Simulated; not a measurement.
# Preparing AlCl3 (C2/m) as a host crystal, part 3 of 3

Aim: the runs on the perfect crystal AlCl3 (C2/m) that a defect calculation needs first.

Plane-wave PAW DFT, PBEsol; single point of the host's primitive cell on a dense mesh (the session's first sound run).

So far: Set-up; Primitive cell on a dense mesh; Self-consistent run; Defect free supercell relaxed from its symmetric sites.

**5. Defect free supercell relaxed from displaced atoms**

This step: plane-wave PAW DFT, PBEsol; relaxation of the defect-free supercell from random displacements, a test of the host's stability.

Contents of pristine.rattled/input.yaml:

```yaml
crystal:
  lattice:
    - [11.8673213811, 10.2762368521, 0.0071003784]
    - [-5.9336606905, 10.2762368521, -0.0035501892]
    - [-3.8118194059, 0.0, 12.5917600091]
  atoms:
    - { symbol: Al, position: [0.0555442453, 0.1110884905, 0.0] }
    - { symbol: Al, position: [0.0555442453, 0.6110884905, 0.0] }
    - { symbol: Al, position: [0.3888775786, 0.2777551572, 0.0] }
    - { symbol: Al, position: [0.3888775786, 0.7777551572, 0.0] }
    - { symbol: Al, position: [0.7222109119, 0.4444218239, 0.0] }
    - { symbol: Al, position: [0.7222109119, 0.9444218239, 0.0] }
    - { symbol: Al, position: [0.2777890881, 0.0555781761, 0.0] }
    - { symbol: Al, position: [0.2777890881, 0.5555781761, 0.0] }
    - { symbol: Al, position: [0.6111224214, 0.2222448428, 0.0] }
    - { symbol: Al, position: [0.6111224214, 0.7222448428, 0.0] }
    - { symbol: Al, position: [0.9444557547, 0.3889115095, 0.0] }
    - { symbol: Al, position: [0.9444557547, 0.8889115095, 0.0] }
    - { symbol: Cl, position: [0.2639310981, 0.2360689019, 0.3944572316] }
    - { symbol: Cl, position: [0.2639310981, 0.7360689019, 0.3944572316] }
    - { symbol: Cl, position: [0.5972644314, 0.4027355686, 0.3944572316] }
    - { symbol: Cl, position: [0.5972644314, 0.9027355686, 0.3944572316] }
    - { symbol: Cl, position: [0.9305977647, 0.0694022353, 0.3944572316] }
    - { symbol: Cl, position: [0.9305977647, 0.5694022353, 0.3944572316] }
    - { symbol: Cl, position: [0.0694022353, 0.4305977647, 0.1055427684] }
    - { symbol: Cl, position: [0.0694022353, 0.9305977647, 0.1055427684] }
    - { symbol: Cl, position: [0.4027355686, 0.0972644314, 0.1055427684] }
    - { symbol: Cl, position: [0.4027355686, 0.5972644314, 0.1055427684] }
    - { symbol: Cl, position: [0.7360689019, 0.2639310981, 0.1055427684] }
    - { symbol: Cl, position: [0.7360689019, 0.7639310981, 0.1055427684] }
    - { symbol: Cl, position: [0.308971847, 0.3706826621, 0.1054545109] }
    - { symbol: Cl, position: [0.308971847, 0.8706826621, 0.1054545109] }
    - { symbol: Cl, position: [0.6423051803, 0.0373493288, 0.1054545109] }
    - { symbol: Cl, position: [0.6423051803, 0.5373493288, 0.1054545109] }
    - { symbol: Cl, position: [0.9756385137, 0.2040159954, 0.1054545109] }
    - { symbol: Cl, position: [0.9756385137, 0.7040159954, 0.1054545109] }
[... 60 atom lines left out ...]
    - { symbol: Cl, position: [0.1892021742, 0.1311433167, 0.6054545109] }
    - { symbol: Cl, position: [0.1892021742, 0.6311433167, 0.6054545109] }
    - { symbol: Cl, position: [0.5225355076, 0.2978099833, 0.6054545109] }
    - { symbol: Cl, position: [0.5225355076, 0.7978099833, 0.6054545109] }
    - { symbol: Cl, position: [0.8558688409, 0.46447665, 0.6054545109] }
    - { symbol: Cl, position: [0.8558688409, 0.96447665, 0.6054545109] }
basis:
  ecutwfc: 420
  xc_grid: 2
hamiltonian:
  xc: pbesol
kpoints:
  mp_grid: { grid: [1, 1, 1] }
scf:
  occupations: { method: fermi_dirac, width: 0.01 }
  max_iter: 80
output:
  forces: true
relax:
  f_tol: 0.01
  max_steps: 120
  random_displacement: { amplitude: 0.08, seed: 57 }
checkpoint:
  write: "../pristine.rattled.run"
  compress: false
  write_wavefunctions: false
  write_every: 100000
```

The run is started by

```sh
dft run input.yaml --threads 4 --pin off --max-ram 7536MiB --backend cpu --events-out ev --progress --plain --runs-dir out
```

Numbers of over 12 decimals in the logs are rounded to 6 here.

Output:

```text
[...]
Crystal: 96 atoms, lattice volume = 2303.791 Å³
Basis set: ecut = 420 eV, 45039 PW (Γ), exchange–correlation on 216×160×180 points (8 copies of the dense FFT grid, shifted against one another)
Bands: 384, of which v1, the nominal top of the filled ones, is band 288 counted from 1 (287 counted from 0)
Symmetry: 1 space group operations
k-points: 1
[...]
SCF iter   1: F=—  HF=-89112.999423 eV  |F-HF|=—  |Δ(HF+E_count)|=         —  Δρ=3.85e-3  dr2=4.99e-1  ethr=1.77e-3  ⟨swp⟩=7.0  Hψ=1795  notcnv=0  defer=70
[...]
SCF iter   7: F=-89112.885432 eV  HF=-89112.885432 eV  |F-HF|=4.93e-8  |Δ(HF+E_count)|=   1.15e-6  Δρ=3.46e-6  dr2=6.42e-7  ethr=4.34e-10  ⟨swp⟩=4.0  Hψ=1168  notcnv=0
SCF 1 converged in 7 iterations: F = -89112.885432 eV  dr2 = 6.42e-7
[...]
relax step   1: F+E_penalty+E_count = -89112.88543249 eV  Δ(F+E_penalty+E_count) = +0.000e0 eV  max|allowed force component| = 1.425e0 eV/Å  Δτ_max = 0.0000 Å  (7 SCF iters, dr2 threshold 2.50e-6 eV, accepted)
[... the SCF cycles and remarks between the steps are left out from here to the last step ...]
relax step   2: F+E_penalty+E_count = -89114.23969619 eV  Δ(F+E_penalty+E_count) = -1.354e0 eV  max|allowed force component| = 8.867e-1 eV/Å  Δτ_max = 0.1643 Å  (6 SCF iters, dr2 threshold 1.00e-4 eV, accepted)
relax step   3: F+E_penalty+E_count = -89115.03245815 eV  Δ(F+E_penalty+E_count) = -7.928e-1 eV  max|allowed force component| = 6.967e-2 eV/Å  Δτ_max = 0.1461 Å  (6 SCF iters, dr2 threshold 4.91e-5 eV, accepted)
relax step   4: F+E_penalty+E_count = -89115.03954902 eV  Δ(F+E_penalty+E_count) = -7.091e-3 eV  max|allowed force component| = 5.242e-3 eV/Å  Δτ_max = 0.0259 Å  (6 SCF iters, dr2 threshold 3.03e-7 eV, accepted)
relax step   5: F+E_penalty+E_count = -89115.03954905 eV  Δ(F+E_penalty+E_count) = -2.712e-8 eV  max|allowed force component| = 5.235e-3 eV/Å  Δτ_max = 0.0000 Å  (3 SCF iters, accepted)
relax step   6: F+E_penalty+E_count = -89115.04157603 eV  Δ(F+E_penalty+E_count) = -2.027e-3 eV  max|allowed force component| = 9.654e-3 eV/Å  Δτ_max = 0.0216 Å  (6 SCF iters, accepted)
SCF iter   1: F=—  HF=-89115.043609 eV  |F-HF|=—  |Δ(HF+E_count)|=         —  Δρ=8.08e-4  dr2=1.03e-2  ethr=1.79e-5  ⟨swp⟩=5.0  Hψ=888  notcnv=0  defer=83
[...]
SCF iter   6: F=-89115.042083 eV  HF=-89115.042083 eV  |F-HF|=4.71e-8  |Δ(HF+E_count)|=   3.28e-7  Δρ=7.93e-7  dr2=3.34e-8  ethr=1.74e-11  ⟨swp⟩=4.0  Hψ=1108  notcnv=0
SCF 7 converged in 6 iterations: F = -89115.042083 eV  dr2 = 3.34e-8
relax step   7: F+E_penalty+E_count = -89115.04208291 eV  Δ(F+E_penalty+E_count) = -5.069e-4 eV  max|allowed force component| = 6.335e-3 eV/Å  Δτ_max = 0.0133 Å  (6 SCF iters, accepted)
SCF converged after 6 iterations
Free energy (F): -89115.042083 eV
[...]
Internal energy: -89115.042083 eV  (E = F + TS)
E sigma→0 (E₀):  -89115.042083 eV
Fermi energy:    3.924717 eV
[...]
--- Forces (eV/Å), atoms counted from 1 ---
  atom   1  Al    -0.00018148     0.00292450    -0.00129092
  atom   2  Al     0.00131467     0.00066148     0.00076212
  atom   3  Al     0.00115571    -0.00274088     0.00005221
  atom   4  Al     0.00303587     0.00020112     0.00633464
  atom   5  Al     0.00019843     0.00044968     0.00104269
  atom   6  Al    -0.00276961    -0.00134290    -0.00058756
  atom   7  Al     0.00215205     0.00198128    -0.00308700
  atom   8  Al    -0.00047901     0.00106322    -0.00242545
  atom   9  Al    -0.00192144     0.00162802     0.00466153
  atom  10  Al     0.00324758    -0.00242463    -0.00078324
  atom  11  Al     0.00074963     0.00087613    -0.00001256
  atom  12  Al    -0.00087325     0.00030706     0.00045767
  atom  13  Cl     0.00015110    -0.00037633     0.00019236
  atom  14  Cl     0.00117097    -0.00027262     0.00046068
  atom  15  Cl     0.00045698    -0.00089557     0.00120501
  atom  16  Cl     0.00045292    -0.00033207    -0.00011667
  atom  17  Cl     0.00113330     0.00033997    -0.00036012
  atom  18  Cl     0.00023249     0.00142587    -0.00073111
  atom  19  Cl    -0.00044962    -0.00004863     0.00062939
  atom  20  Cl    -0.00094374    -0.00072617    -0.00080625
  atom  21  Cl    -0.00042803     0.00178950     0.00188337
  atom  22  Cl     0.00040723     0.00091399    -0.00024288
  atom  23  Cl     0.00051383    -0.00069880    -0.00090141
  atom  24  Cl    -0.00136212     0.00084347    -0.00059305
  atom  25  Cl     0.00015638     0.00072474    -0.00001940
  atom  26  Cl     0.00017090     0.00018143    -0.00035500
  atom  27  Cl    -0.00042870    -0.00085298    -0.00035364
  atom  28  Cl    -0.00096436     0.00092665     0.00058568
  atom  29  Cl     0.00065725     0.00043635     0.00088542
  atom  30  Cl    -0.00028408     0.00044721    -0.00004216
  atom  31  Cl    -0.00140777    -0.00034254    -0.00030535
  atom  32  Cl     0.00006162     0.00032605     0.00067809
  atom  33  Cl    -0.00019704    -0.00108153     0.00007381
  atom  34  Cl    -0.00041985    -0.00142405    -0.00056885
  atom  35  Cl     0.00048417    -0.00012230     0.00031693
  atom  36  Cl    -0.00024752    -0.00065968    -0.00136956
  atom  37  Cl     0.00182550     0.00050794    -0.00005179
  atom  38  Cl    -0.00117497     0.00014085     0.00017748
  atom  39  Cl     0.00066272    -0.00014377    -0.00130966
  atom  40  Cl    -0.00049250    -0.00067665    -0.00030523
[...]
atom  85  Cl     0.00081148    -0.00067731    -0.00058459
  atom  86  Cl     0.00000260    -0.00050665    -0.00044630
  atom  87  Cl    -0.00014848    -0.00084274    -0.00020461
  atom  88  Cl    -0.00220853     0.00146886    -0.00033401
  atom  89  Cl     0.00108625    -0.00015589    -0.00051793
  atom  90  Cl    -0.00022415     0.00072153     0.00000828
  atom  91  Cl    -0.00030918    -0.00000324     0.00118187
  atom  92  Cl     0.00073915     0.00050800    -0.00021282
  atom  93  Cl    -0.00126050    -0.00038324     0.00054355
  atom  94  Cl    -0.00066140     0.00013016     0.00054095
  atom  95  Cl     0.00168775     0.00161644    -0.00056598
  atom  96  Cl    -0.00013483     0.00224868     0.00062452
  max |Σ_I F_I| component: 2.50e-6 eV/Å
--- Relaxed structure (7 steps of the walk, 7 accepted, 0 SCFs on fresh bases) ---
  F+E_penalty+E_count = -89115.04208291 eV   max|allowed force component| = 6.335e-3 eV/Å
  atoms:
    - { symbol: Al, position: [0.055431, 0.110941, 0.000315] }
    - { symbol: Al, position: [0.055440, 0.610901, 0.000303] }
    - { symbol: Al, position: [0.388822, 0.277614, 0.000316] }
    - { symbol: Al, position: [0.388697, 0.777648, 0.000226] }
    - { symbol: Al, position: [0.722068, 0.444316, 0.000281] }
    - { symbol: Al, position: [0.722177, 0.944231, 0.000348] }
    - { symbol: Al, position: [0.277674, 0.055465, 0.000334] }
    - { symbol: Al, position: [0.277702, 0.555387, 0.000388] }
    - { symbol: Al, position: [0.611051, 0.222071, 0.000250] }
    - { symbol: Al, position: [0.610989, 0.722161, 0.000353] }
    - { symbol: Al, position: [0.944307, 0.388787, 0.000284] }
    - { symbol: Al, position: [0.944403, 0.888742, 0.000290] }
    - { symbol: Cl, position: [0.263885, 0.236303, 0.394931] }
    - { symbol: Cl, position: [0.263869, 0.736307, 0.395051] }
    - { symbol: Cl, position: [0.597263, 0.402922, 0.394962] }
    - { symbol: Cl, position: [0.597217, 0.902897, 0.395045] }
    - { symbol: Cl, position: [0.930507, 0.069590, 0.395006] }
    - { symbol: Cl, position: [0.930575, 0.569628, 0.395004] }
    - { symbol: Cl, position: [0.069246, 0.430406, 0.105860] }
    - { symbol: Cl, position: [0.069324, 0.930431, 0.105874] }
    - { symbol: Cl, position: [0.402616, 0.097046, 0.105832] }
    - { symbol: Cl, position: [0.402560, 0.597144, 0.105909] }
    - { symbol: Cl, position: [0.735923, 0.263819, 0.105866] }
    - { symbol: Cl, position: [0.735966, 0.763726, 0.105906] }
    - { symbol: Cl, position: [0.308902, 0.370467, 0.105798] }
    - { symbol: Cl, position: [0.308842, 0.870555, 0.105749] }
    - { symbol: Cl, position: [0.642315, 0.037187, 0.105799] }
    - { symbol: Cl, position: [0.642193, 0.537196, 0.105756] }
    - { symbol: Cl, position: [0.975480, 0.203853, 0.105716] }
    - { symbol: Cl, position: [0.975565, 0.703851, 0.105759] }
    - { symbol: Cl, position: [0.144074, 0.035662, 0.395127] }
    - { symbol: Cl, position: [0.144097, 0.535704, 0.395159] }
    - { symbol: Cl, position: [0.477404, 0.202392, 0.395069] }
    - { symbol: Cl, position: [0.477401, 0.702364, 0.395235] }
    - { symbol: Cl, position: [0.810741, 0.369091, 0.395106] }
    - { symbol: Cl, position: [0.810769, 0.868920, 0.395208] }
    - { symbol: Cl, position: [0.024219, 0.296149, 0.395010] }
    - { symbol: Cl, position: [0.024306, 0.796174, 0.395127] }
    - { symbol: Cl, position: [0.357623, 0.462878, 0.395114] }
    - { symbol: Cl, position: [0.357628, 0.962838, 0.395150] }
    - { symbol: Cl, position: [0.690970, 0.129440, 0.395074] }
    - { symbol: Cl, position: [0.690919, 0.629500, 0.395167] }
    - { symbol: Cl, position: [0.189057, 0.131126, 0.105692] }
    - { symbol: Cl, position: [0.189065, 0.630970, 0.105758] }
    - { symbol: Cl, position: [0.522430, 0.297580, 0.105753] }
    - { symbol: Cl, position: [0.522377, 0.797660, 0.105738] }
    - { symbol: Cl, position: [0.855721, 0.464391, 0.105690] }
    - { symbol: Cl, position: [0.855807, 0.964326, 0.105713] }
    - { symbol: Al, position: [0.055444, 0.111244, 0.500551] }
    - { symbol: Al, position: [0.055518, 0.611282, 0.500612] }
    - { symbol: Al, position: [0.388807, 0.277936, 0.500533] }
    - { symbol: Al, position: [0.388772, 0.777955, 0.500662] }
    - { symbol: Al, position: [0.722170, 0.444574, 0.500625] }
    - { symbol: Al, position: [0.722133, 0.944542, 0.500586] }
    - { symbol: Al, position: [0.277681, 0.055810, 0.500502] }
    - { symbol: Al, position: [0.277737, 0.555757, 0.500573] }
    - { symbol: Al, position: [0.611048, 0.222396, 0.500474] }
    - { symbol: Al, position: [0.611029, 0.722379, 0.500641] }
    - { symbol: Al, position: [0.944402, 0.389113, 0.500467] }
    - { symbol: Al, position: [0.944372, 0.889093, 0.500557] }
    - { symbol: Cl, position: [0.263946, 0.235948, 0.894705] }
    - { symbol: Cl, position: [0.263816, 0.735922, 0.894743] }
    - { symbol: Cl, position: [0.597169, 0.402617, 0.894723] }
    - { symbol: Cl, position: [0.597197, 0.902628, 0.894791] }
[...]
- { symbol: Cl, position: [0.024213, 0.295874, 0.894852] }
    - { symbol: Cl, position: [0.024296, 0.795822, 0.894863] }
    - { symbol: Cl, position: [0.357644, 0.462534, 0.894924] }
    - { symbol: Cl, position: [0.357560, 0.962490, 0.894830] }
    - { symbol: Cl, position: [0.690964, 0.129164, 0.894857] }
    - { symbol: Cl, position: [0.690859, 0.629218, 0.894849] }
    - { symbol: Cl, position: [0.189070, 0.131420, 0.605884] }
    - { symbol: Cl, position: [0.189130, 0.631303, 0.606027] }
    - { symbol: Cl, position: [0.522461, 0.297997, 0.605905] }
    - { symbol: Cl, position: [0.522431, 0.797982, 0.606054] }
    - { symbol: Cl, position: [0.855782, 0.464636, 0.605981] }
    - { symbol: Cl, position: [0.855759, 0.964582, 0.606008] }
```

Elapsed: 58 s, on 4 threads of Intel Xeon Platinum 8488C (Sapphire Rapids), shared host; peak memory 2.6 GiB.

Relaxation path:

```csv
step,energy less that of the first step (eV),largest force component (eV/Å)
1,0.0000,1.4255
2,-1.3543,0.8867
3,-2.1470,0.0697
4,-2.1541,0.0052
5,-2.1541,0.0052
6,-2.1561,0.0097
7,-2.1567,0.0063
```

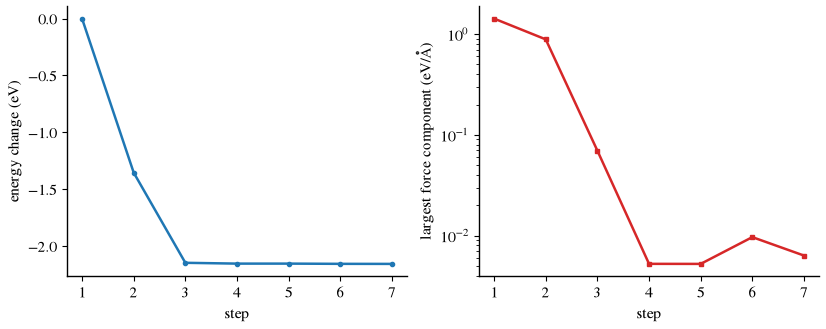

Energy and largest force along the relaxation.

The relaxation ends 22 meV an atom lower than the displaced start, with a largest force component of 0.0063 eV/Å.

**6. What came out**

```
supercell relaxed in its symmetry less the displaced and relaxed one : 0.000 eV
energy an atom at the zone centre alone less that on the dense mesh  : 0.001 eV
```

What this shows: Step 5: The energy fell by 2.157 eV from the randomly displaced start; the atoms end within 0.005 Å of the sites as typed, once the mean shift is taken out. The displaced cell ends within 0.01 eV of the symmetric one relaxed in its symmetry, so no lower structure shows in this supercell. All at zero temperature.

[Logs are printed without paths, hosts, clocks, repeated set-up lines and the standing remarks that a program may print on its own settings, such as how far it seeks lower states.]

[Hosts, paths, dates, database ids (printed as entryN), source tags and the programs' standing remarks are cut or masked in the printed files.]

[Runs of the host that timed out are not shown.]

[For some hosts the program warned that the k-mesh of the response run may be too coarse for force constants and the static dielectric constant; such warnings are not always shown.]
